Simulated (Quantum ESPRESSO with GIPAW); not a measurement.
# CaC₂: ¹³C shift tensor and powder pattern

CaC₂ (space group Pnnm, No. 58). The magnetic shielding tensors come from a GIPAW calculation (PBEsol, Quantum ESPRESSO), after the atoms had been relaxed in the given cell. The plot shows what the C site would give in a powder that doesn't spin, from the shielding tensor alone; couplings to other nuclei are left out, and 5.1 ppm of broadening is added. No reference line is used, so all values count from the isotropic shift.

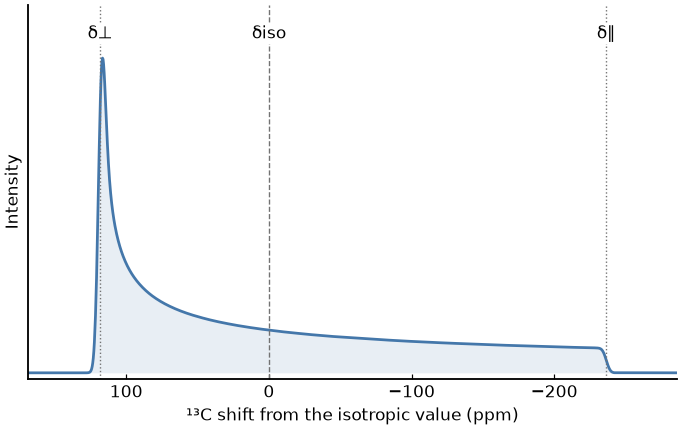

Each C atom has one C at 1.26 Å. Two of the three principal shifts nearly coincide, so the pattern has one high edge at δ⊥ = 118.3 ppm, where the field lies across the unique axis, and runs out at δ∥ = −236.6 ppm, where it lies along it. Far more crystallites have the axis across the field than along it, which is why the edge at δ⊥ is the high one. The span is 355.8 ppm and the skew 0.99. Fast spinning at the magic angle would gather all this into one line at zero, the mean of the three. The most shielded direction (δ₃₃) points along the short bond to C. Whether CaC₂ takes this structure at room conditions isn't tested here.

Measured cost of this study's runs, whether or not they are used above (PBEsol, CaC2, 6 atoms, k-mesh 6×4×6, cutoff 55 Ry), all on 4 MPI ranks of AMD EPYC 9R14 (Zen 4), shared host:

| program | run | wall time |
| --- | --- | --- |
| Quantum ESPRESSO's pw.x | SCF | 39 s |
| Quantum ESPRESSO's gipaw.x | NMR shieldings | 7.4 min |

Each time is that of one step. Some steps read the files of earlier runs, which need not all be listed here.

[This study's Quantum ESPRESSO runs used a patched development version (8.0dev).]
